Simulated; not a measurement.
# Molecular dynamics, with input and output: AlN (part 4 of 4)

The same run, continued: AlN (slab, 16 atoms in the cell); DFT PBE, scalar-relativistic, plane waves, PAW, no spin polarisation; cutoff 420 eV, 2×2×1 k-mesh, Fermi–Dirac smearing of 0.02 eV. The structure derives from an entry of the Crystallography Open Database. The input holds or restrains some coordinates. It belongs to a series of runs on one base structure; here: dynamics from the start.

Geometry of the input (Å; fractional positions):
```
6.2220  0.0000  0.0000
-3.1110  5.3884  0.0000
0.0000  0.0000  16.4055
Al 0.1667  0.3333  0.0610
Al 0.3333  0.1667  0.2176
N  0.1667  0.3333  0.1754
N  0.3333  0.1667  0.3333
Al 0.1667  0.8333  0.0610
Al 0.3333  0.6667  0.2176
N  0.1667  0.8333  0.1754
N  0.3333  0.6667  0.3333
Al 0.6667  0.3333  0.0610
Al 0.8333  0.1667  0.2176
N  0.6667  0.3333  0.1754
N  0.8333  0.1667  0.3333
Al 0.6667  0.8333  0.0610
Al 0.8333  0.6667  0.2176
N  0.6667  0.8333  0.1754
N  0.8333  0.6667  0.3333
```

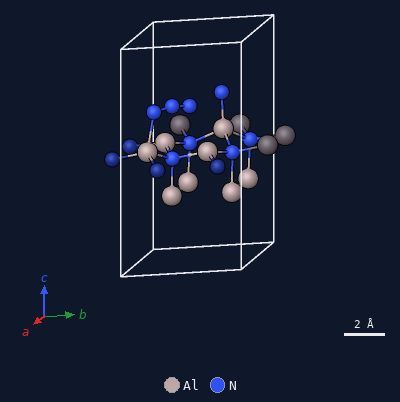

*The geometry at step 164 of the log (ball-and-stick view of the cell of the calculation, with the vacuum cut short, seen slightly off an axis; neighbours outside the cell are drawn fainter).*

**Trajectory as extended XYZ, continued**
```
16
Lattice="6.2220 0.0000 0.0000 -3.1110 5.3884 0.0000 0.0000 0.0000 16.4055" Properties=species:S:1:pos:R:3:forces:R:3 step=129 time_fs=129.0 energy=-7372.07363 temperature=1125.0
Al    0.0000    1.7961    1.0000   -0.2445   0.2656   0.4582
Al    1.5439    1.0006    3.4126   -0.4466   0.8022  -0.2529
N    -0.0759    1.8660    3.0416    0.4771  -0.0432   0.2550
N     2.3163    2.5581    5.1378   -2.6127   2.7548  -0.4845
Al   -1.5555    4.4903    1.0000    0.1147   0.0507   0.3741
Al   -0.0245    3.6945    3.8852   -0.5121  -0.7373  -0.2246
N    -1.6276    4.5752    3.1391    0.7409   0.0093  -0.1423
N    -0.0063    3.6959    5.7421   -0.3015   0.0626  -0.5966
Al    3.1110    1.7961    1.0000    0.1569  -0.0304  -0.7447
Al    4.6117    0.9168    3.5388    0.3099   0.0692   0.1606
N     3.1475    1.8349    2.8744   -0.4664   0.1927   0.2177
N     3.9790    1.0704    5.5697    2.9666  -2.3204   0.2633
Al    1.5555    4.4903    1.0000   -0.3938   0.0773   0.1397
Al    3.0496    3.6806    3.4274   -1.0267  -1.2404   0.3928
N     1.4343    4.5185    2.9763    0.9013   0.2563   0.2785
N     3.1388    1.8557    5.5671    0.3372  -0.1691  -0.0943
16
Lattice="6.2220 0.0000 0.0000 -3.1110 5.3884 0.0000 0.0000 0.0000 16.4055" Properties=species:S:1:pos:R:3:forces:R:3 step=136 time_fs=136.0 energy=-7372.09832 temperature=978.8
Al    0.0000    1.7961    1.0000   -0.2474   0.2694   0.2571
Al    1.5434    1.0146    3.3960   -0.3905   0.2846  -0.2633
N    -0.0850    1.8538    3.0008    0.7517   0.1016   0.5197
N     2.2941    2.5646    5.2742   -1.1643   1.2249  -0.7428
Al   -1.5555    4.4903    1.0000    0.2071   0.0327   0.2978
Al   -0.0628    3.6773    3.9073    0.0716  -0.5889  -0.6848
N    -1.5808    4.5550    3.0765   -0.2044   0.3895   0.2123
N    -0.0262    3.6371    5.7448   -0.4380   0.1293  -0.4053
Al    3.1110    1.7961    1.0000    0.1650  -0.0193  -0.8558
Al    4.6215    0.9101    3.5139    0.1525   0.5449   0.4768
N     3.1505    1.8515    2.8745   -0.5716  -0.0119   0.3445
N     4.0527    1.1137    5.6295    3.8990  -3.1050  -0.2931
Al    1.5555    4.4903    1.0000   -0.4553   0.1063   0.1299
Al    3.0462    3.6731    3.3889   -0.7047  -0.6436   0.5588
N     1.4217    4.5520    2.9907    0.9498  -0.7628   0.1906
N     3.1734    1.8215    5.5313   -2.0205   2.0484   0.2575
16
Lattice="6.2220 0.0000 0.0000 -3.1110 5.3884 0.0000 0.0000 0.0000 16.4055" Properties=species:S:1:pos:R:3:forces:R:3 step=143 time_fs=143.0 energy=-7371.48027 temperature=445.4
Al    0.0000    1.7961    1.0000   -0.2361   0.2760   0.0849
Al    1.5367    1.0316    3.3766   -0.0364  -0.2780  -0.0095
N    -0.0707    1.8462    2.9801    0.3501   0.2751   0.5678
N     2.1980    2.6446    5.3538    4.7644  -3.8497   0.0277
Al   -1.5555    4.4903    1.0000    0.2700   0.0274   0.2210
Al   -0.0964    3.6522    3.9158    0.5586  -0.3087  -1.1615
N    -1.5447    4.5483    3.0267   -0.9300   0.4404   0.5506
N    -0.0574    3.5875    5.7346   -0.3476   0.1054  -0.0695
Al    3.1110    1.7961    1.0000    0.1635  -0.0120  -0.8575
Al    4.6325    0.9129    3.4996   -0.0446   0.7071   0.5248
N     3.1356    1.8658    2.8845   -0.1949  -0.4392   0.0117
N     4.2080    1.0827    5.6724   -3.1521   2.0397  -1.3354
Al    1.5555    4.4903    1.0000   -0.4686   0.1218   0.1902
Al    3.0321    3.6559    3.3630   -0.0406  -0.0189   0.8549
N     1.4394    4.5598    3.0095    0.4757  -0.9708  -0.0287
N     3.2152    1.7916    5.5302   -1.1316   1.8844   0.4284
16
Lattice="6.2220 0.0000 0.0000 -3.1110 5.3884 0.0000 0.0000 0.0000 16.4055" Properties=species:S:1:pos:R:3:forces:R:3 step=150 time_fs=150.0 energy=-7371.58132 temperature=451.1
Al    0.0000    1.7961    1.0000   -0.1970   0.2860  -0.0147
Al    1.5299    1.0420    3.3585    0.1312  -1.0302  -0.0448
N    -0.0470    1.8480    2.9789   -0.2187   0.3722   0.3659
N     2.2519    2.6049    5.4259    2.8317  -1.9357  -0.3826
Al   -1.5555    4.4903    1.0000    0.2549   0.0237   0.1403
Al   -0.1181    3.6243    3.9048    0.7152   0.1092  -1.0651
N    -1.5404    4.5557    2.9987   -1.0828   0.2011   0.7253
N    -0.0978    3.5458    5.7222   -0.4290   0.0680  -0.0701
Al    3.1110    1.7961    1.0000    0.1379   0.0037  -0.8671
Al    4.6420    0.9263    3.4959   -0.2272   0.2345   1.0917
N     3.1159    1.8655    2.8949    0.1351  -0.4902   0.0063
N     4.2757    1.0991    5.6715   -4.9558   3.2015  -1.8683
Al    1.5555    4.4903    1.0000   -0.4272   0.0889   0.2568
Al    3.0187    3.6397    3.3532    0.7182   0.4662   0.6222
N     1.4703    4.5380    3.0261   -0.1916  -0.3290  -0.1228
N     3.2022    1.8351    5.5413    2.8048  -1.2699   1.2270
16
Lattice="6.2220 0.0000 0.0000 -3.1110 5.3884 0.0000 0.0000 0.0000 16.4055" Properties=species:S:1:pos:R:3:forces:R:3 step=157 time_fs=157.0 energy=-7371.91044 temperature=563.7
Al    0.0000    1.7961    1.0000   -0.2068   0.2987  -0.0166
Al    1.5255    1.0354    3.3416    0.1335  -1.0447   0.3205
N    -0.0320    1.8609    2.9893   -0.6626   0.1475   0.0541
N     2.3702    2.5219    5.4781   -3.5015   2.8828  -1.0873
Al   -1.5555    4.4903    1.0000    0.2081   0.0190   0.1591
Al   -0.1262    3.6004    3.8774    0.7452   0.5123  -0.5483
N    -1.5701    4.5687    2.9955   -0.6627  -0.1447   0.5667
N    -0.1489    3.5100    5.7075   -0.4821   0.2047  -0.4078
Al    3.1110    1.7961    1.0000    0.1529  -0.0119  -0.7734
Al    4.6472    0.9423    3.5099   -0.1364  -0.4271   0.8760
N     3.1024    1.8499    2.9048    0.5573  -0.3430   0.0126
N     4.2038    1.2001    5.6139    5.7658  -4.2374  -0.9843
Al    1.5555    4.4903    1.0000   -0.3923   0.0706   0.3465
Al    3.0178    3.6315    3.3554    0.9618   0.1820   0.9682
N     1.4925    4.5082    3.0376   -0.8157   0.6196  -0.1804
N     3.2775    1.8354    5.5884   -1.6647   1.2715   0.6946
16
Lattice="6.2220 0.0000 0.0000 -3.1110 5.3884 0.0000 0.0000 0.0000 16.4055" Properties=species:S:1:pos:R:3:forces:R:3 step=164 time_fs=164.0 energy=-7372.31200 temperature=749.2
Al    0.0000    1.7961    1.0000   -0.2188   0.2987   0.0455
Al    1.5233    1.0121    3.3305   -0.0916  -0.5938   0.2327
N    -0.0374    1.8768    3.0007   -0.3461  -0.3471  -0.2507
N     2.3889    2.5226    5.4965   -2.5594   2.3730  -0.2539
Al   -1.5555    4.4903    1.0000    0.1171   0.0160   0.1686
Al   -0.1214    3.5869    3.8426    0.5753   0.8718  -0.1104
N    -1.6183    4.5761    3.0106    0.0488  -0.4355   0.2842
N    -0.2117    3.4830    5.6812   -0.4167   0.2266  -0.5314
Al    3.1110    1.7961    1.0000    0.1523  -0.0180  -0.6491
Al    4.6496    0.9505    3.5382   -0.1460  -0.6948   0.7906
N     3.1060    1.8254    2.9145    0.2899   0.1387   0.0388
N     4.2840    1.1842    5.5224    0.3462  -0.3752  -0.0587
Al    1.5555    4.4903    1.0000   -0.3549   0.0573   0.4411
Al    3.0320    3.6271    3.3728    0.3497  -0.0579   0.7125
N     1.4890    4.4981    3.0425   -0.5885   0.6563  -0.1583
N     3.3115    1.8650    5.6575    2.8426  -2.1164  -0.7015
16
Lattice="6.2220 0.0000 0.0000 -3.1110 5.3884 0.0000 0.0000 0.0000 16.4055" Properties=species:S:1:pos:R:3:forces:R:3 step=171 time_fs=171.0 energy=-7371.81990 temperature=355.9
Al    0.0000    1.7961    1.0000   -0.2496   0.2866   0.1283
Al    1.5200    0.9811    3.3245   -0.1686   0.1475   0.1286
N    -0.0533    1.8806    3.0034    0.1709  -0.6794  -0.4332
N     2.3525    2.5790    5.5078    4.1870  -2.3182   0.9444
Al   -1.5555    4.4903    1.0000    0.0339  -0.0127   0.1879
Al   -0.1074    3.5886    3.8079    0.3350   0.8672   0.0438
N    -1.6612    4.5696    3.0335    0.7982  -0.4263  -0.0886
N    -0.2837    3.4653    5.6399   -0.3120   0.1988  -0.4325
Al    3.1110    1.7961    1.0000    0.1636  -0.0217  -0.4719
Al    4.6498    0.9466    3.5752   -0.0336  -0.6899  -0.3761
N     3.1185    1.8061    2.9241   -0.2135   0.3903  -0.0634
N     4.4117    1.1283    5.4400   -4.7708   3.2883   2.3653
Al    1.5555    4.4903    1.0000   -0.3383   0.0671   0.5167
Al    3.0503    3.6218    3.4017   -0.7537  -0.3370   0.5606
N     1.4679    4.5088    3.0419    0.1310   0.1556  -0.1323
N     3.3632    1.8750    5.6957    1.0205  -0.9165  -2.8777
16
Lattice="6.2220 0.0000 0.0000 -3.1110 5.3884 0.0000 0.0000 0.0000 16.4055" Properties=species:S:1:pos:R:3:forces:R:3 step=179 time_fs=179.0 energy=-7372.44696 temperature=688.5
Al    0.0000    1.7961    1.0000   -0.2876   0.2383   0.1402
Al    1.5135    0.9511    3.3207   -0.0507   0.5786   0.0587
N    -0.0639    1.8593    2.9904    0.3713  -0.4821  -0.2129
N     2.4555    2.5638    5.5506    2.8285  -1.4001   0.2525
Al   -1.5555    4.4903    1.0000   -0.0307  -0.0708   0.2594
Al   -0.0859    3.6071    3.7719   -0.0072   0.3032   0.1192
N    -1.6759    4.5470    3.0536    0.9987  -0.1853  -0.4607
N    -0.3723    3.4550    5.5787   -0.1798   0.3330  -0.3414
Al    3.1110    1.7961    1.0000    0.1940  -0.0231  -0.2980
Al    4.6497    0.9288    3.6066    0.2274  -0.4210  -1.0924
N     3.1238    1.7996    2.9321   -0.3927   0.1852  -0.0552
N     4.3860    1.1791    5.4362    1.1403  -1.0611   1.0193
Al    1.5555    4.4903    1.0000   -0.3104   0.1022   0.4961
Al    3.0544    3.6090    3.4447   -1.2438  -0.4899   0.7095
N     1.4512    4.5259    3.0363    0.6955  -0.2804  -0.0396
N     3.4537    1.8530    5.6365   -3.9528   2.6735  -0.5548
16
Lattice="6.2220 0.0000 0.0000 -3.1110 5.3884 0.0000 0.0000 0.0000 16.4055" Properties=species:S:1:pos:R:3:forces:R:3 step=186 time_fs=186.0 energy=-7372.10722 temperature=402.7
Al    0.0000    1.7961    1.0000   -0.2683   0.1768   0.0673
Al    1.5069    0.9358    3.3182    0.0419   0.2246  -0.2578
N    -0.0603    1.8253    2.9721    0.2729  -0.0023   0.0695
N     2.5961    2.5343    5.5963   -8.8810   7.4445  -0.1051
Al   -1.5555    4.4903    1.0000   -0.0732  -0.1188   0.2760
Al   -0.0682    3.6280    3.7444   -0.2520  -0.3218   0.0180
N    -1.6554    4.5213    3.0550    0.3092  -0.0483  -0.5576
N    -0.4514    3.4576    5.5174   -0.1206   0.3402  -0.0468
Al    3.1110    1.7961    1.0000    0.1666   0.0127  -0.2595
Al    4.6529    0.9069    3.6150    0.1220   0.1506  -0.4855
N     3.1146    1.8014    2.9373   -0.3709  -0.0001   0.1347
N     4.3830    1.1988    5.4732    3.3773  -2.9374  -0.4355
Al    1.5555    4.4903    1.0000   -0.2297   0.0892   0.3982
Al    3.0371    3.5909    3.4913   -0.4908  -0.0112   0.1821
N     1.4602    4.5307    3.0302    0.7739  -0.5638   0.0641
N     3.4565    1.8800    5.5612    5.6227  -4.4349   0.9378
16
Lattice="6.2220 0.0000 0.0000 -3.1110 5.3884 0.0000 0.0000 0.0000 16.4055" Properties=species:S:1:pos:R:3:forces:R:3 step=193 time_fs=193.0 energy=-7372.45046 temperature=544.9
Al    0.0000    1.7961    1.0000   -0.2734   0.1404  -0.0127
Al    1.5021    0.9254    3.3124    0.3580  -0.1831  -0.1673
N    -0.0490    1.7933    2.9569   -0.0993   0.4131   0.2375
N     2.5635    2.6528    5.6284    3.8036  -2.6428  -1.3280
Al   -1.5555    4.4903    1.0000   -0.0619  -0.1770   0.3060
Al   -0.0553    3.6424    3.7188   -0.2339  -0.7382  -0.1061
N    -1.6262    4.4958    3.0387   -0.4505   0.1260  -0.4879
N    -0.5290    3.4716    5.4575    0.0538   0.3804   0.1279
Al    3.1110    1.7961    1.0000    0.1532   0.0203  -0.1779
Al    4.6583    0.8883    3.6117    0.0348   0.4347  -1.0977
N     3.0956    1.8021    2.9449    0.0739  -0.3258  -0.0671
N     4.4808    1.1291    5.4987   -1.2629   0.4940   0.0190
Al    1.5555    4.4903    1.0000   -0.1497   0.0643   0.3264
Al    3.0127    3.5723    3.5402    0.5297  -0.0597   0.4146
N     1.4923    4.5183    3.0262    0.2963  -0.3747   0.0485
N     3.5246    1.8514    5.5254   -2.7718   2.4281   1.9648
16
Lattice="6.2220 0.0000 0.0000 -3.1110 5.3884 0.0000 0.0000 0.0000 16.4055" Properties=species:S:1:pos:R:3:forces:R:3 step=200 time_fs=200.0 energy=-7372.30015 temperature=401.9
Al    0.0000    1.7961    1.0000   -0.2492   0.1171  -0.0952
Al    1.5031    0.9124    3.3038    0.3347  -0.5867  -0.2590
N    -0.0408    1.7761    2.9501   -0.1934   0.5793   0.2763
N     2.6179    2.7082    5.6210    3.5087  -2.8210  -0.9373
Al   -1.5555    4.4903    1.0000   -0.0851  -0.2213   0.2337
Al   -0.0473    3.6438    3.6930   -0.2227  -0.8555  -0.1375
N    -1.6124    4.4758    3.0075   -0.7839   0.2641  -0.3448
N    -0.6007    3.4972    5.4054    0.1054   0.4014   0.2302
Al    3.1110    1.7961    1.0000    0.1161   0.0470  -0.1629
Al    4.6637    0.8780    3.5920   -0.2052   0.5245  -0.6138
N     3.0797    1.7934    2.9508    0.3675  -0.2715   0.0087
N     4.5348    1.0778    5.5212   -4.5928   3.1935   0.0225
Al    1.5555    4.4903    1.0000   -0.0458   0.0000   0.2830
Al    2.9987    3.5540    3.5922    1.3710  -0.0641   0.1012
N     1.5318    4.4947    3.0241   -0.2940  -0.0497   0.0665
N     3.5351    1.8742    5.5503    0.8686  -0.2570   1.3283
```

**Summary**

| quantity | value |
| --- | --- |
| outcome | finished |
| mean temperature over the second half | 653 K |
| trajectory | 200 steps, 200 fs |
| ensemble | nvt_nose_hoover |
| temperature in the input | 500.0 K |
| time step | 1 fs |
| electrons treated | 64 |
| potential energy (free energy of the electrons) (last step) | −7372.3001 eV |
| Fermi energy (last step) | −0.397 eV |
| largest force (length of the vector) (last step), held atoms and coordinates included | 5.594 eV/Å |
| hardware | 1 thread of Arm Neoverse V2, 24 GiB of memory available, shared host |
| wall time | 17 min |
| peak memory | 0.74 GiB |

**Remarks**

The input asks for low accuracy. The k-point mesh may be coarse for a cell of this size, so the results may not be converged. So short a trajectory is not equilibrated. The mean temperature stays far from the 500 K of the thermostat over the second half: the run isn't equilibrated.
